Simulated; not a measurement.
# How the atoms sit in Zn₂SeS

Zn₂SeS (space group P4̄m2, No. 115), a = 3.861 Å and c = 5.460 Å. Cell and atoms were relaxed with PBEsol with D4 dispersion.

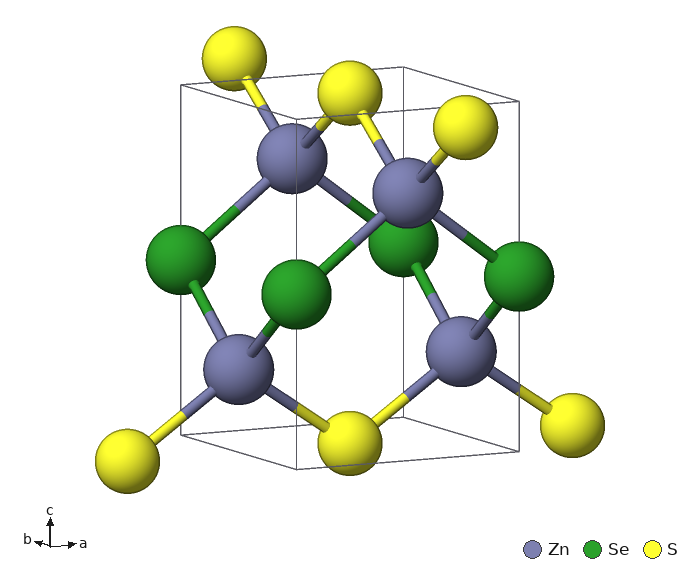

Thin lines mark the conventional cell. Atoms beyond the cell are drawn where they complete the neighbours of those inside.

Around each Zn lie two Se and two S, at the corners of a tetrahedron, 2.32–2.41 Å away. Each Se is bound to four Zn. Each S is bound to four Zn. Taken together, the bonds run through the whole crystal in three dimensions.

The conventional cell holds 1 formula unit in 81.4 Å³, which makes a density of 4.93 g/cm³. The structure is taken as given: this run doesn't tell whether it is the form that the compound takes at room conditions.

Measured cost: 5.5 s on 2 threads of AMD EPYC 9R45 (Zen 5), shared host (cell relaxation, PBEsol+D4, Zn2SeS, 4 atoms, k-mesh 8×8×6, cutoff 420 eV).
